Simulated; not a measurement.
# Single-point calculation of AlBSiH5

- system: AlBSiH5, multiplicity 2
- method: UKS PBE-D4/def2-TZVPP

The geometry comes from this level: PBE0-D4/def2-TZVP.

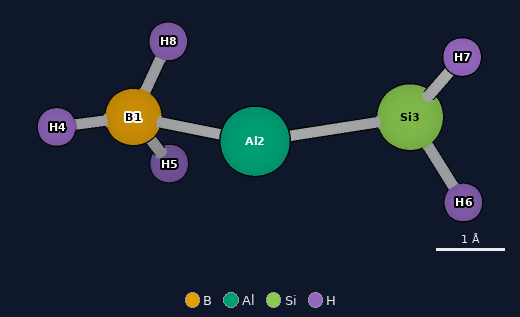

Fig. 1: The structure as given in the input (ball-and-stick view, seen at a tilt; atoms are numbered from 1 in the order of the input). Sticks mark near contacts.

## Results in brief

```tsv
quantity	value
outcome	converged
total energy	−15221.5477 eV
mean-field energy	−15221.3937 eV
dispersion energy	−0.1540 eV
⟨S²⟩	0.766
SCF solution under orbital rotations	stable
hardware	2 threads of Arm Neoverse V1, 23 GiB of memory available, shared host
wall time	4.2 s (CPU time 8.1 s)
peak memory	0.23 GiB
```

## The input
```yaml
crystal:
  periodic: [false, false, false]
  atoms:
    - {symbol: B, position_ang: [-1.067587, 0.914740, -2.172007]}
    - {symbol: Al, position_ang: [-0.000689, 0.971677, -0.476898]}
    - {symbol: Si, position_ang: [0.715752, -0.673612, 1.170770]}
    - {symbol: H, position_ang: [-1.445156, 1.667588, -3.006372]}
    - {symbol: H, position_ang: [-1.850812, 0.417538, -1.356154]}
    - {symbol: H, position_ang: [0.203163, -0.390799, 2.547394]}
    - {symbol: H, position_ang: [2.203073, -0.771190, 1.298087]}
    - {symbol: H, position_ang: [-0.168170, 0.100186, -2.404143]}
basis:
  gaussian: {orbitals: def2-TZVPP}
magnetization: {spin_polarized: true, initial_magnetization: 1}
hamiltonian: {xc: pbe, dispersion: d4}
```

Command:
```bash
dft run in.yaml --threads 2 --pin off --events-out ev --progress --plain --max-ram 4352MiB
```

## What the program printed
```
Functional definition: PBE
  name "PBE"
  cite "Perdew, Burke & Ernzerhof, Phys. Rev. Lett. 77, 3865 (1996) doi:10.1103/PhysRevLett.77.3865"
  parent pbe
  parameter kappa = 0.804
  parameter beta = 0.06672455060314922
  exchange = pbe_x(kappa = kappa, mu = beta*pi^2/3)
  correlation = pbe_c(beta = beta)
1021 factors; their error is unknown
mean field evaluation 1: about -15210.0485 eV, gradient 3.9e1 eV
mean field evaluation 2: about -15124.3147 eV, gradient 8.7e1 eV
mean field evaluation 4: about -15217.7848 eV, gradient 1.8e1 eV
mean field evaluation 8: about -15221.4178 eV, gradient 1.4e-1 eV
mean field evaluation 16: about -15221.3936 eV, gradient 1.4e-3 eV
mean field -15221.39363057 eV, -559.3758984924 hartree, gradient 8.3e-5 eV, S^2 0.766390; 1 other end points of the search recorded, 0 dependent functions left out
reference -15221.39367910 eV, -559.3759002758 hartree; 19, 18 occupied and 166, 167 virtual orbitals, 1021 factors
Total energy: -15221.54765138 eV, -559.3815586528 hartree
```
